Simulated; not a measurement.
# Co: single-point calculation

- system: Co (P6₃/mmc, 2 atoms in the cell)
- method: DFT PBE, scalar-relativistic, plane waves, PAW, PAW set soft_1, spin-polarised

The structure derives from an entry of the Crystallography Open Database. Figures and captions count atoms from 1; the log counts them from 0 in places.

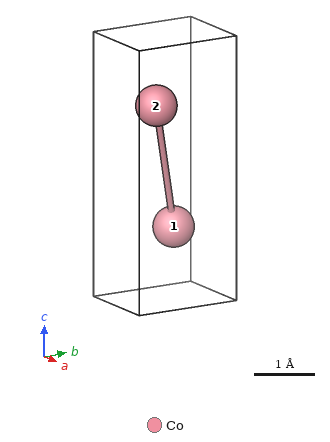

Figure 1. The structure (ball-and-stick view of the cell of the calculation, seen slightly off an axis; atoms are numbered from 1 in the order of the input). An atom can appear more than once, as a periodic image. Near neighbours in the periodic cell (some may lie outside the picture): Co has 12 Co at 2.47 to 2.67 Å.

### Key numbers

| quantity | value |
| --- | --- |
| outcome | converged |
| space group (tolerance 0.01 Å) | P6₃/mmc (194) |
| electrons treated | 34 |
| free energy | −10252.0649 eV |
| Fermi energy | 16.800 eV |
| gap on the k-point mesh | none (metallic) |
| net moment of the cell | 3.44 μB |
| integrated absolute moment | 3.78 μB |
| pressure | −12.39 GPa |
| largest force (length of the vector) | under 0.001 eV/Å |
| hardware | 2 threads of Arm Neoverse N1, 98 GiB of memory available, shared host |
| wall time | 38 s (CPU time 70 s) |
| peak memory | 0.6 GiB |

The electronic state found may not be the lowest one.

### Input
```yaml
crystal:
  lattice:
    - [2.4684, 0.0, 0.0]
    - [-1.2342, 2.1376971067, 0.0]
    - [0.0, 0.0, 4.5161]
  atoms:
    - { symbol: Co, position: [0.3333333333, 0.6666666667, 0.25], spin: 1.86 }
    - { symbol: Co, position: [0.6666666667, 0.3333333333, 0.75], spin: 1.86 }
basis:
  ecutwfc: 520.0
kpoints:
  mp_grid: { grid: [21, 21, 12] }
hamiltonian:
  xc: pbe
  pseudopotentials: { kind: paw, paw: { folder: soft_1 } }
scf:
  occupations: { method: gaussian, width: 0.15 }
output:
  forces: true
  stress: true
  eigenvalues: true
  populations: true
  write_density: true
  write_potential: true
  elf: true
  volumetric_format: npy
magnetization:
  spin_polarized: true
```

Run as:
```bash
dft run input.yaml --threads 2 --pin off --max-ram 4096MiB --backend cpu --events-out ev --progress --plain --runs-dir out
```

### Output
```
Engine: dft, aarch64-unknown-linux-gnu
Pseudopotentials: kind: paw
Pseudopotential: Co, paw, valence charge 17, recommended cutoff 420 eV (normal), [file]
Functional definition: PBE
  parameter kappa = 0.804
  parameter beta = 0.06672455060314922
  exchange = pbe_x(kappa = kappa, mu = beta*pi^2/3)
  correlation = pbe_c(beta = beta)
Crystal: 2 atoms, lattice volume = 23.830 Å³
Basis set: ecut = 520 eV, 659 PW (Γ), exchange–correlation on 40×40×72 points (8 copies of the dense FFT grid, shifted against one another)
Bands: 23, of which v1, the nominal top of the filled ones, is band 17 counted from 1 (16 counted from 0)
Symmetry: 24 space group operations
Space group: P63/mmc (ITA 194), of the structure as read, at distance tolerance 2.9e-5 Å
Magnetic group: BNS 194.263 (UNI 1493), of the structure as read, at distance tolerance 2.9e-5 Å
k-points: 336 of 5292
Non-local potential: Co, projectors of the file, l = 0: 3, l = 1: 2, l = 2: 3, l = 3: 1
PAW form: soft (Blöchl's): semilocal exchange-correlation on the pseudo side does not see the compensation charge
PAW one-centre angular grid: Co, 590 points (default); XC on 64 Gauss nodes
Initial density: superposition of atomic densities (chi_scale 0.1, normalization cell)
Starting moments: Σ|m| = 3.72 μB on 2 of 2 sites
Initial wavefunctions: pseudopotential atomic-orbital guess
Functional: x = pbe(κ = 0.804, μ = 0.2195149727645171), c = pbe(β = 0.06672455060314922)
SCF iter   1: F=—  HF=-10251.423947 eV  |F-HF|=—  |Δ(HF+E_count)|=         —  Δρ=8.22e-2 (↑1.19e-2 ↓8.22e-2)  dr2=1.19e0  dr2_m=3.81e-1  M=3.714 μB ∫|m|=3.868 μB  β_m=0.30  ethr=3.10e-3  ⟨swp⟩=5.5  Hψ=59889  notcnv=0
Mixer restart at iter 1: flushing history
preconditioner: auto → none  [metal: Δε(μ)=0.004 eV  Ē_g=8.533 eV  σ=0.150 eV  W_gap=0.02  n_scr=4 (ndim 8)  ℏωp=32.3 eV  f_vac=0.000  D(μ)=2.45/eV (n_scr^D=36)  sad-step TF]
SCF iter   2: F=—  HF=-10250.928590 eV  |F-HF|=—  |Δ(HF+E_count)|=   4.95e-1  Δρ=3.58e-2 (↑3.58e-2 ↓3.14e-2)  dr2=6.09e-2  dr2_m=2.15e-1  M=3.675 μB ∫|m|=3.873 μB  β_m=0.37  ethr=3.10e-3  ⟨swp⟩=2.8  Hψ=27353  notcnv=0  defer=660
SCF iter   3: F=—  HF=-10251.410369 eV  |F-HF|=—  |Δ(HF+E_count)|=   4.82e-1  Δρ=2.81e-2 (↑2.81e-2 ↓9.94e-3)  dr2=5.64e-2  dr2_m=6.08e-2  M=3.595 μB ∫|m|=3.839 μB  β_m=0.66  ethr=1.79e-4  ⟨swp⟩=2.2  Hψ=24043  notcnv=0  defer=659
SCF iter   4: F=—  HF=-10251.950178 eV  |F-HF|=—  |Δ(HF+E_count)|=   5.40e-1  Δρ=2.06e-2 (↑2.06e-2 ↓9.91e-3)  dr2=1.13e-1  dr2_m=7.25e-3  M=3.516 μB ∫|m|=3.809 μB  β_m=0.83  ethr=1.66e-4  ⟨swp⟩=2.3  Hψ=24195  notcnv=0  defer=661
SCF iter   5: F=—  HF=-10252.062404 eV  |F-HF|=—  |Δ(HF+E_count)|=   1.12e-1  Δρ=8.84e-4 (↑7.93e-4 ↓8.84e-4)  dr2=4.94e-5  dr2_m=1.23e-4  M=3.457 μB ∫|m|=3.782 μB  β_m=0.80  ethr=1.66e-4  ⟨swp⟩=2.3  Hψ=29021  notcnv=0  defer=630
SCF iter   6: F=—  HF=-10252.064558 eV  |F-HF|=—  |Δ(HF+E_count)|=   2.15e-3  Δρ=8.33e-4 (↑4.75e-4 ↓8.33e-4)  dr2=1.99e-4  dr2_m=2.86e-5  M=3.446 μB ∫|m|=3.777 μB  β_m=0.90  ethr=1.45e-7  ⟨swp⟩=2.3  Hψ=31514  notcnv=0  defer=562
SCF iter   7: F=—  HF=-10252.064879 eV  |F-HF|=—  |Δ(HF+E_count)|=   3.21e-4  Δρ=1.61e-4 (↑9.88e-5 ↓1.61e-4)  dr2=6.59e-6  dr2_m=1.21e-6  M=3.441 μB ∫|m|=3.775 μB  β_m=0.88  ethr=1.45e-7  ⟨swp⟩=2.0  Hψ=25836  notcnv=0  defer=562
SCF iter   8: F=—  HF=-10252.064892 eV  |F-HF|=—  |Δ(HF+E_count)|=   1.32e-5  Δρ=1.92e-5 (↑1.72e-5 ↓1.92e-5)  dr2=1.06e-7  dr2_m=2.13e-8  M=3.440 μB ∫|m|=3.775 μB  β_m=0.94  ethr=1.94e-8  ⟨swp⟩=2.5  Hψ=25524  notcnv=0  defer=562
SCF iter   9: F=—  HF=-10252.064892 eV  |F-HF|=—  |Δ(HF+E_count)|=   2.10e-7  Δρ=7.63e-6 (↑2.03e-6 ↓7.63e-6)  dr2=1.30e-8  dr2_m=1.99e-9  M=3.440 μB ∫|m|=3.775 μB  β_m=0.97  ethr=3.12e-10  ⟨swp⟩=2.1  Hψ=26487  notcnv=0  defer=562
SCF iter  10: F=-10252.064892 eV  HF=-10252.064892 eV  |F-HF|=9.09e-12  |Δ(HF+E_count)|=  7.09e-10  Δρ=8.33e-7 (↑3.25e-7 ↓8.33e-7)  dr2=9.74e-11  dr2_m=4.24e-11  M=3.440 μB ∫|m|=3.775 μB  ethr=3.83e-11  ⟨swp⟩=8.2  Hψ=89393  notcnv=0
SCF 1 converged in 10 iterations: F = -10252.064892 eV  dr2 = 9.74e-11
  greatest PAW one-centre occupation: 1.001 electrons in one spin orbital (limit 2), on the Co atom at site 1 (counted from 0), in its partial waves of l = 1
```

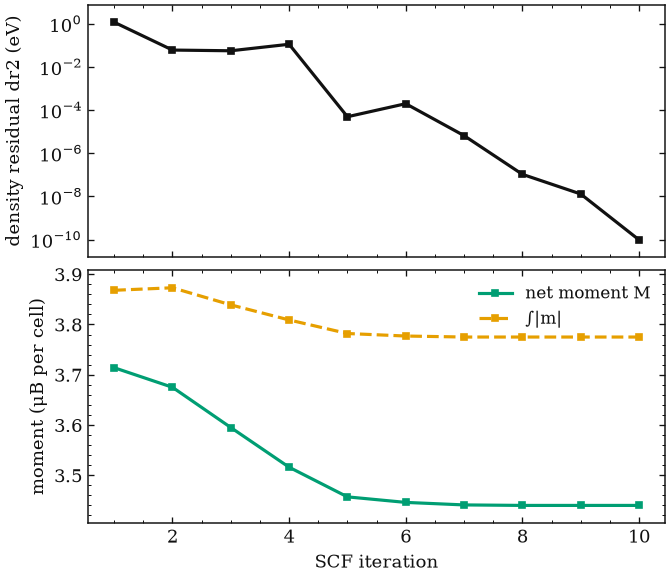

Figure 2. Convergence of the self-consistent field: density residual dr2 and magnetic moment against the SCF iteration. The residual falls unevenly and jumps up by a factor of two or more 2 times on the way down. The net moment goes from 3.7 to 3.4 μB per cell.

```
SCF converged after 10 iterations
Magnetization: 3.4399 μB (18.7200 up, 15.2800 down)
Absolute magnetization: 3.7782 μB (∫|ρ↑−ρ↓|, with the PAW one-centre terms)
Spin contamination: 0.0640 ħ² per cell (⟨S²⟩ above its minimum at these occupations)
Per-site moments (μB) at R_I (Å): [(1.7981024270362642, 1.0182149999996408), (1.7981024270362633, 1.0182149999996408)]
Free energy (F): -10252.064892 eV
Harris-Foulkes:  -10252.064892 eV  (|F-HF|=9.09e-12)
Internal energy: -10252.036135 eV  (E = F + TS)
E sigma→0 (E₀):  -10252.050514 eV
Entropy (-TS):   -0.028757 eV (-14.379 meV/atom)
Fermi energy:    16.799845 eV
--- Per-component energies (eV) ---
  E_band       = -552.880321
  E_kinetic    = 579.957969
  E_local      = -5588.853195  (includes V_loc(G=0)·N_el)
  E_nonlocal   = 869.385170
  E_hartree    = 2465.545401
  E_xc         = -182.747465
  E_vxc        = -235.085809  (∫ρ·V_xc dr)
  E_paw        = -3143.636684  (= ΣΔE_a)
  E_vpaw       = -1109.375750  (= ΣTr[D̂ρ^β])
  E_aug_tail   = -0.000147  (compensation charges beyond the density's cutoff)
  E_ewald      = -5251.687183
  E_smearing   = -0.028757  (= −TS)
  E_closure    = 0.000000  (closes the sum)
  Σ components = -10252.064892   (vs F -10252.064892, Δ=0.00e0)
--- Forces (eV/Å), atoms counted from 1 ---
  atom   1  Co     0.00000000     0.00000000     0.00000000
  atom   2  Co     0.00000000    -0.00000000    -0.00000000
  max |Σ_I F_I| component: 1.39e-17 eV/Å
--- Stress (GPa, compression-positive) ---
       -4.188622       0.000000       0.000000
        0.000000      -4.188622      -0.000000
        0.000000      -0.000000     -28.790971
  P = ⅓ Tr σ = -12.3894 GPa (-123.894 kbar)
--- Band table (eV; the first three rows and the last of 672) ---
  k-point 0 ↑: bands = ["-79.3899", "-79.3693", "-42.7766", "-42.6191", "-42.4605", "-42.4605", "-42.4445", "-42.4445", "8.2060", "11.6710", "13.6352", "14.2376", "14.2376", "14.4000", "14.4000", "15.0225", "15.0225", "15.4675", "15.6114", "15.6114", "20.5644", "36.8366", "39.2850"]
  k-point 1 ↑: bands = ["-79.3895", "-79.3697", "-42.7740", "-42.6218", "-42.4602", "-42.4602", "-42.4447", "-42.4447", "8.2605", "11.6384", "13.6272", "14.2343", "14.2343", "14.3930", "14.3930", "15.0389", "15.0389", "15.2523", "15.6060", "15.6060", "20.9118", "36.1269", "39.2977"]
  k-point 2 ↑: bands = ["-79.3885", "-79.3707", "-42.7662", "-42.6298", "-42.4594", "-42.4594", "-42.4455", "-42.4455", "8.4226", "11.5282", "13.6049", "14.2268", "14.2268", "14.3730", "14.3730", "14.7640", "15.0847", "15.0847", "15.5893", "15.5893", "21.8081", "34.6243", "39.3266"]
  k-point 335 ↓: bands = ["-77.1517", "-77.1517", "-40.5694", "-40.5694", "-40.5530", "-40.5530", "-40.4368", "-40.4368", "14.5438", "14.5438", "14.6586", "14.6586", "15.1234", "15.1234", "16.4285", "16.4285", "17.6512", "17.6512", "23.1293", "23.1293", "24.4574", "24.4574", "26.3605"]
--- Löwdin populations: 2 sites ---
  site symbol       q [e]    m [muB]
     0     Co     16.7718     1.7890
     1     Co     16.7718     1.7890
  spilling = 0.013426 (of n_electrons = 34.000000)
```

### File populations.tsv
```
# site	symbol	l	j	q_up	q_dn
# orbitals = lowdin
# n_electrons = 34.000000
# spilling = 0.013426
0	Co	0_3S	-	0.999121	0.999224
0	Co	0_4S	-	0.474188	0.504348
0	Co	1_3P	-	2.998723	2.998622
0	Co	2_3D	-	4.808352	2.989187
1	Co	0_3S	-	0.999121	0.999224
1	Co	0_4S	-	0.474188	0.504348
1	Co	1_3P	-	2.998723	2.998622
1	Co	2_3D	-	4.808352	2.989187
```

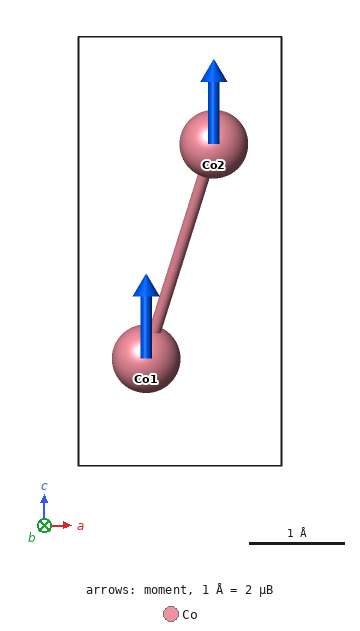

Figure 3. Magnetic moments of the sites as blue arrows (ball-and-stick view of the cell of the calculation, along the b axis; atoms are numbered from 1 in the order of the input); small moments hardly show. The run is collinear, so the axis drawn is arbitrary. Site moments: Co1, Co2 (1.80 μB). They are counted near the atoms and needn't add up to the moment of the cell.

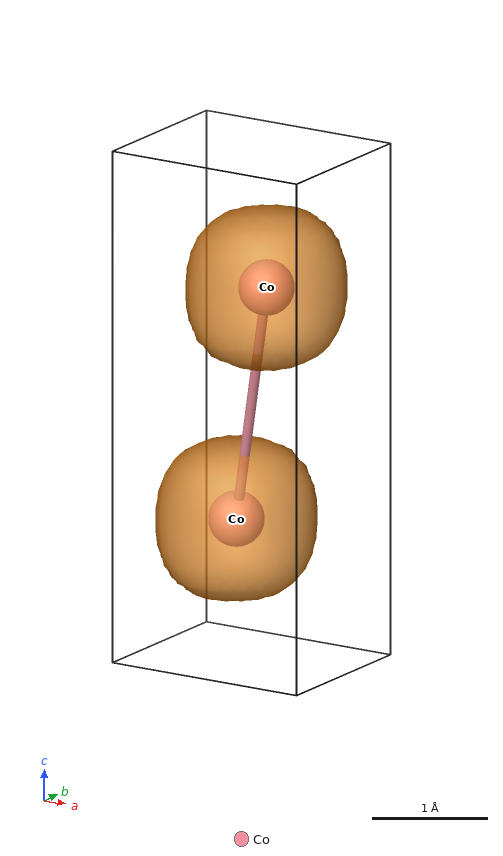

Figure 4. Isosurface of the spin density (up minus down) at +0.2 e/Å³ (orange), seen slightly off an axis. Sticks mark near contacts. The outline is the cell set on symmetry axes. The cell of the calculation (2 atoms) carries 3.4 μB net. In a PAW calculation such maps are meaningful between the atoms, not at the nuclei.

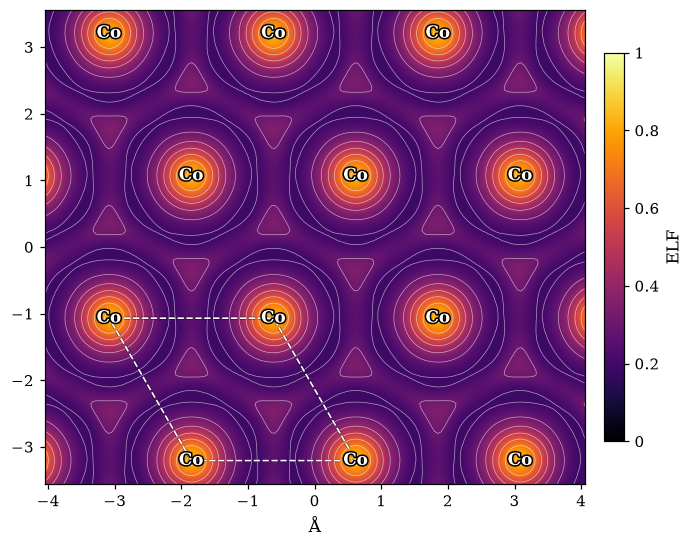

Figure 5. ELF on the (001) plane of the conventional cell. The section cuts through Co sites. Co–Co (2.47 Å): the ELF is about 0.25 at the midpoint; no shared electron pair. The strong features right at Co lie inside the PAW spheres (semicore, d or f shells) and say nothing about bonding.

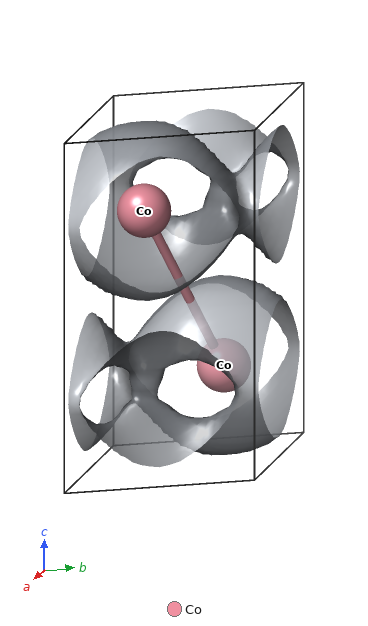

Figure 6. Isosurface of the valence pseudo-density at 0.3 e/Å³ (grey), seen slightly off an axis. Sticks mark near contacts. The outline is the cell set on symmetry axes. At this value the density is joined into sheets; it holds about 90 % of the electrons treated as valence (semicore included). It is pinched off along the Co–Co (2.67 Å) contacts. On the grid the lowest density along these lines, outside the cores, is 0.35 e/Å³ (Co–Co, 2.47 Å) and 0.25 e/Å³ (Co–Co, 2.67 Å).
